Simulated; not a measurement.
Geometry relaxation, with input and output: CH7AlClN (part 1 of 2)

The run: geometry relaxation of CH7AlClN. Method and program: RKS PBE0-D4/def2-TZVP.

The geometry is a transition state displaced along its imaginary mode. The reaction was set up to form Al1–H6 and N2–H5 and to break Al1–N2 and H5–H6 (atoms counted from 1 in the order of the input); sticks are drawn by distance alone. Figures and captions count atoms from 1; the log counts them from 0 in places.

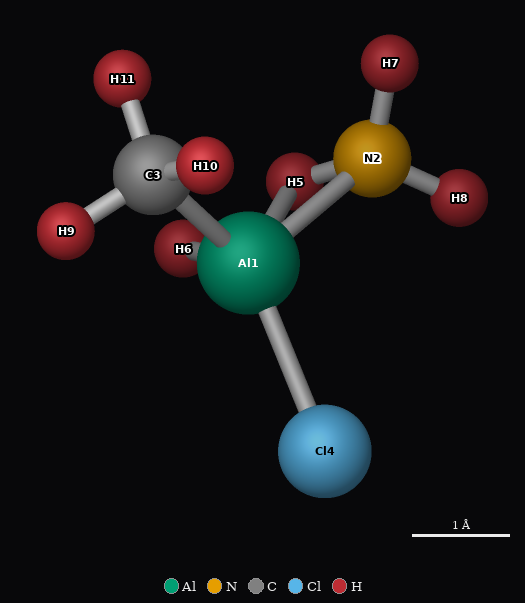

**Figure 1.** The starting structure (ball-and-stick view, seen at a tilt; atoms are numbered from 1 in the order of the input). Sticks mark near contacts. Bond lengths as drawn: Al–C 1.94 Å, Al–Cl 2.12 Å, Al–H 1.68 to 1.85 Å, Al–N 1.96 Å, C–H 1.09 to 1.10 Å and H–N 1.01 to 1.03 Å.

## The input
```yaml
crystal:
  periodic: [false, false, false]
  atoms:
    - {symbol: Al, position_ang: [-0.452967, 0.247379, 0.388377]}
    - {symbol: N, position_ang: [1.464125, 0.087906, 0.781394]}
    - {symbol: C, position_ang: [-1.006752, -0.210677, -1.412328]}
    - {symbol: Cl, position_ang: [-1.227112, 1.914527, 1.445573]}
    - {symbol: H, position_ang: [0.933946, -0.633888, 1.245819]}
    - {symbol: H, position_ang: [-0.334790, -1.067892, 1.425482]}
    - {symbol: H, position_ang: [2.141936, -0.164494, 0.047424]}
    - {symbol: H, position_ang: [1.915461, 0.795487, 1.368774]}
    - {symbol: H, position_ang: [-2.072871, -0.452409, -1.372016]}
    - {symbol: H, position_ang: [-0.874724, 0.587111, -2.142193]}
    - {symbol: H, position_ang: [-0.486152, -1.103152, -1.776207]}
basis:
  gaussian: {orbitals: def2-TZVP}
hamiltonian: {xc: pbe0, dispersion: d4}
relax: {f_tol: 0.005, max_steps: 200}
```

Run as:
```bash
dft run in.yaml --threads 4 --pin off --events-out ev --progress --plain --max-ram 9574MiB
```

## What the program printed
```
Functional definition: PBE0
  name "PBE0"
  cite "Adamo & Barone, J. Chem. Phys. 110, 6158 (1999) doi:10.1063/1.478522"
  cite "Perdew, Burke & Ernzerhof, Phys. Rev. Lett. 77, 3865 (1996) doi:10.1103/PhysRevLett.77.3865"
  parent pbe
  parameter a = 0.25
  parameter kappa = 0.804
  parameter beta = 0.06672455060314922
  exchange = (1 - a)*pbe_x(kappa = kappa, mu = beta*pi^2/3) + a*exact_x
  correlation = pbe_c(beta = beta)
1190 factors; their error is unknown
mean field evaluation 1: about -21743.8776 eV, gradient 7.2e1 eV
mean field evaluation 2: about -21738.8916 eV, gradient 8.1e1 eV
mean field evaluation 4: about -21754.2043 eV, gradient 3.6e0 eV
mean field evaluation 8: about -21754.2307 eV, gradient 3.2e-2 eV
mean field evaluation 16: about -21754.2736 eV, gradient 2.0e-5 eV
mean field -21754.27361671 eV, -799.4548098380 hartree, gradient 2.0e-5 eV, S^2 0.000000; 0 other end points of the search recorded, 0 dependent functions left out
the calculation of the forces begins
reference -21754.27365045 eV, -799.4548110778 hartree; 25, 25 occupied and 153, 153 virtual orbitals, 1190 factors
relax step   1: F+E_penalty+E_count = -21754.44961600 eV  Δ(F+E_penalty+E_count) = +0.000e0 eV  max|allowed force component| = 2.625e0 eV/Å  Δτ_max = 0.0000 Å  (27 SCF iters, accepted)
these checks for a lower state are left out or cut short: starts, cluster_reference, orbital_swaps, neighbouring_geometries, increment
1190 factors; their error is unknown
mean field -21754.69211667 eV, -799.4701894277 hartree, gradient 1.6e-5 eV, S^2 0.000000; 0 other end points of the search recorded, 0 dependent functions left out
[... from here on the field's lines of each further geometry are left out, up to the last ...]
relax step   2: F+E_penalty+E_count = -21754.86737698 eV  Δ(F+E_penalty+E_count) = -4.178e-1 eV  max|allowed force component| = 1.271e0 eV/Å  Δτ_max = 0.1945 Å  (29 SCF iters, accepted)
relax step   3: F+E_penalty+E_count = -21755.07276933 eV  Δ(F+E_penalty+E_count) = -2.054e-1 eV  max|allowed force component| = 1.346e0 eV/Å  Δτ_max = 0.1976 Å  (28 SCF iters, accepted)
relax step   4: F+E_penalty+E_count = -21755.23102865 eV  Δ(F+E_penalty+E_count) = -1.583e-1 eV  max|allowed force component| = 1.568e0 eV/Å  Δτ_max = 0.1949 Å  (27 SCF iters, accepted)
relax step   5: F+E_penalty+E_count = -21755.34385654 eV  Δ(F+E_penalty+E_count) = -1.128e-1 eV  max|allowed force component| = 7.123e-1 eV/Å  Δτ_max = 0.1999 Å  (28 SCF iters, accepted)
relax step   6: F+E_penalty+E_count = -21755.39846952 eV  Δ(F+E_penalty+E_count) = -5.461e-2 eV  max|allowed force component| = 4.903e-1 eV/Å  Δτ_max = 0.1343 Å  (27 SCF iters, accepted)
relax step   7: F+E_penalty+E_count = -21755.40975293 eV  Δ(F+E_penalty+E_count) = -1.128e-2 eV  max|allowed force component| = 3.285e-1 eV/Å  Δτ_max = 0.0873 Å  (28 SCF iters, accepted)
relax step   8: F+E_penalty+E_count = -21755.40185981 eV  Δ(F+E_penalty+E_count) = +7.893e-3 eV  max|allowed force component| = 2.323e-1 eV/Å  Δτ_max = 0.1999 Å  (28 SCF iters, rejected (line search))
relax step   9: F+E_penalty+E_count = -21755.41719857 eV  Δ(F+E_penalty+E_count) = -7.446e-3 eV  max|allowed force component| = 2.156e-1 eV/Å  Δτ_max = 0.0923 Å  (28 SCF iters, accepted)
relax step  10: F+E_penalty+E_count = -21755.41873061 eV  Δ(F+E_penalty+E_count) = -1.532e-3 eV  max|allowed force component| = 4.616e-2 eV/Å  Δτ_max = 0.0411 Å  (28 SCF iters, accepted)
relax step  11: F+E_penalty+E_count = -21755.41826598 eV  Δ(F+E_penalty+E_count) = +4.646e-4 eV  max|allowed force component| = 6.614e-2 eV/Å  Δτ_max = 0.0306 Å  (30 SCF iters, rejected (line search))
relax step  12: F+E_penalty+E_count = -21755.41920810 eV  Δ(F+E_penalty+E_count) = -4.775e-4 eV  max|allowed force component| = 8.371e-3 eV/Å  Δτ_max = 0.0150 Å  (29 SCF iters, accepted)
relax step  13: F+E_penalty+E_count = -21755.41951269 eV  Δ(F+E_penalty+E_count) = -3.046e-4 eV  max|allowed force component| = 5.376e-2 eV/Å  Δτ_max = 0.0387 Å  (29 SCF iters, accepted)
relax step  14: F+E_penalty+E_count = -21755.41985280 eV  Δ(F+E_penalty+E_count) = -3.401e-4 eV  max|allowed force component| = 8.905e-2 eV/Å  Δτ_max = 0.0405 Å  (29 SCF iters, accepted)
relax step  15: F+E_penalty+E_count = -21755.42045559 eV  Δ(F+E_penalty+E_count) = -6.028e-4 eV  max|allowed force component| = 1.019e-1 eV/Å  Δτ_max = 0.0398 Å  (29 SCF iters, accepted)
relax step  16: F+E_penalty+E_count = -21755.42112525 eV  Δ(F+E_penalty+E_count) = -6.697e-4 eV  max|allowed force component| = 1.523e-1 eV/Å  Δτ_max = 0.0619 Å  (29 SCF iters, accepted)
relax step  17: F+E_penalty+E_count = -21755.42237558 eV  Δ(F+E_penalty+E_count) = -1.250e-3 eV  max|allowed force component| = 1.179e-1 eV/Å  Δτ_max = 0.0390 Å  (28 SCF iters, accepted)
relax step  18: F+E_penalty+E_count = -21755.42143297 eV  Δ(F+E_penalty+E_count) = +9.426e-4 eV  max|allowed force component| = 2.936e-1 eV/Å  Δτ_max = 0.1188 Å  (27 SCF iters, rejected (line search))
relax step  19: F+E_penalty+E_count = -21755.42240749 eV  Δ(F+E_penalty+E_count) = -3.191e-5 eV  max|allowed force component| = 9.244e-2 eV/Å  Δτ_max = 0.0594 Å  (28 SCF iters, accepted)
relax step  20: F+E_penalty+E_count = -21755.42564019 eV  Δ(F+E_penalty+E_count) = -3.233e-3 eV  max|allowed force component| = 1.392e-1 eV/Å  Δτ_max = 0.0820 Å  (29 SCF iters, accepted)
relax step  21: F+E_penalty+E_count = -21755.42676987 eV  Δ(F+E_penalty+E_count) = -1.130e-3 eV  max|allowed force component| = 1.356e-1 eV/Å  Δτ_max = 0.0459 Å  (29 SCF iters, accepted)
relax step  22: F+E_penalty+E_count = -21755.42809919 eV  Δ(F+E_penalty+E_count) = -1.329e-3 eV  max|allowed force component| = 9.970e-2 eV/Å  Δτ_max = 0.0436 Å  (29 SCF iters, accepted)
relax step  23: F+E_penalty+E_count = -21755.42941520 eV  Δ(F+E_penalty+E_count) = -1.316e-3 eV  max|allowed force component| = 9.993e-2 eV/Å  Δτ_max = 0.0630 Å  (28 SCF iters, accepted)
relax step  24: F+E_penalty+E_count = -21755.43021865 eV  Δ(F+E_penalty+E_count) = -8.035e-4 eV  max|allowed force component| = 1.315e-1 eV/Å  Δτ_max = 0.0623 Å  (28 SCF iters, accepted)
relax step  25: F+E_penalty+E_count = -21755.43089684 eV  Δ(F+E_penalty+E_count) = -6.782e-4 eV  max|allowed force component| = 9.276e-2 eV/Å  Δτ_max = 0.0300 Å  (28 SCF iters, accepted)
relax step  26: F+E_penalty+E_count = -21755.43153287 eV  Δ(F+E_penalty+E_count) = -6.360e-4 eV  max|allowed force component| = 1.737e-2 eV/Å  Δτ_max = 0.0319 Å  (29 SCF iters, accepted)
relax step  27: F+E_penalty+E_count = -21755.43188035 eV  Δ(F+E_penalty+E_count) = -3.475e-4 eV  max|allowed force component| = 1.933e-2 eV/Å  Δτ_max = 0.0335 Å  (28 SCF iters, accepted)
relax step  28: F+E_penalty+E_count = -21755.43193760 eV  Δ(F+E_penalty+E_count) = -5.725e-5 eV  max|allowed force component| = 6.806e-2 eV/Å  Δτ_max = 0.0465 Å  (28 SCF iters, accepted)
relax step  29: F+E_penalty+E_count = -21755.43212333 eV  Δ(F+E_penalty+E_count) = -1.857e-4 eV  max|allowed force component| = 1.547e-2 eV/Å  Δτ_max = 0.0017 Å  (30 SCF iters, accepted)
relax step  30: F+E_penalty+E_count = -21755.43213945 eV  Δ(F+E_penalty+E_count) = -1.612e-5 eV  max|allowed force component| = 9.662e-3 eV/Å  Δτ_max = 0.0097 Å  (30 SCF iters, accepted)
relax step  31: F+E_penalty+E_count = -21755.43216996 eV  Δ(F+E_penalty+E_count) = -3.052e-5 eV  max|allowed force component| = 5.575e-3 eV/Å  Δτ_max = 0.0103 Å  (29 SCF iters, accepted)
relax step  32: F+E_penalty+E_count = -21755.43218059 eV  Δ(F+E_penalty+E_count) = -1.063e-5 eV  max|allowed force component| = 3.874e-3 eV/Å  Δτ_max = 0.0096 Å  (29 SCF iters, accepted)
the calculation of the forces begins
reference -21755.25257019 eV, -799.4907857148 hartree; 25, 25 occupied and 153, 153 virtual orbitals, 1190 factors
relax step  33: F+E_penalty+E_count = -21755.43218599 eV  Δ(F+E_penalty+E_count) = -5.399e-6 eV  max|allowed force component| = 2.339e-3 eV/Å  Δτ_max = 0.0055 Å  (29 SCF iters, accepted)
1190 factors; their error is unknown
mean field evaluation 256: about -21755.2525 eV, gradient 3.8e-3 eV
```

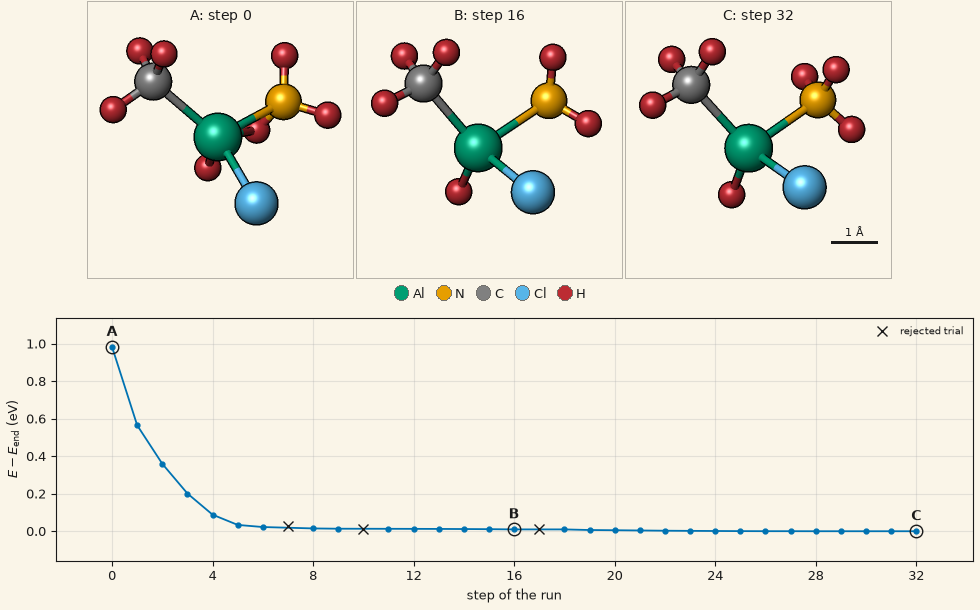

**Figure 2.** Frames of the relaxation (ball-and-stick view, seen at a tilt) above the curves, on which the letters mark them (the first geometry is step 0 here and step 1 in the log).

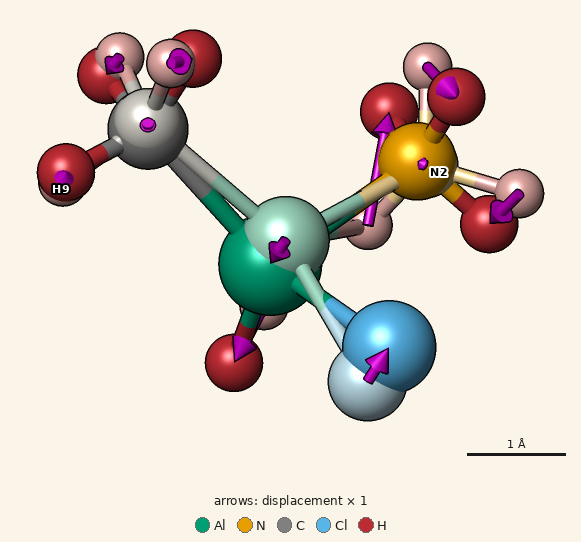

**Figure 3.** Start (faint) and end (solid) with the displacements as pink arrows, at true length (ball-and-stick view, seen at a tilt). The two geometries are laid on each other by the best rigid fit. The atom that moves furthest after the best rigid fit is H5 (1.21 Å). By element the largest moves are H 1.21 Å, Cl 0.42 Å, Al 0.34 Å, C 0.15 Å, N 0.10 Å. Among the contacts that change: Al1–H5 1.853 → 2.624 Å, Al1–H6 1.679 → 1.594 Å, Al1–N2 1.963 → 2.045 Å, Al1–Cl4 2.120 → 2.158 Å. Among the angles that change: Al1–N2–H5 68.7° → 113.7°, N2–Al1–H6 75.2° → 100.5°, N2–Al1–Cl4 108.7° → 95.7°. After 32 geometry steps the energy has fallen by 0.983 eV. The largest force component goes from 2.6 to 0.0023 eV/Å. The line search rejected the trial steps at points 7, 10, 17 (counted from 0) and went back. (Atoms are counted from 1 in the order of the input.)

Timing: a run of the PBE0-D4/def2-TZVP calculation behind this (11 atoms in its input) took 90 s of wall time on 4 threads of Arm Neoverse V1. The host was shared, so the time is rough. The program was a development build.
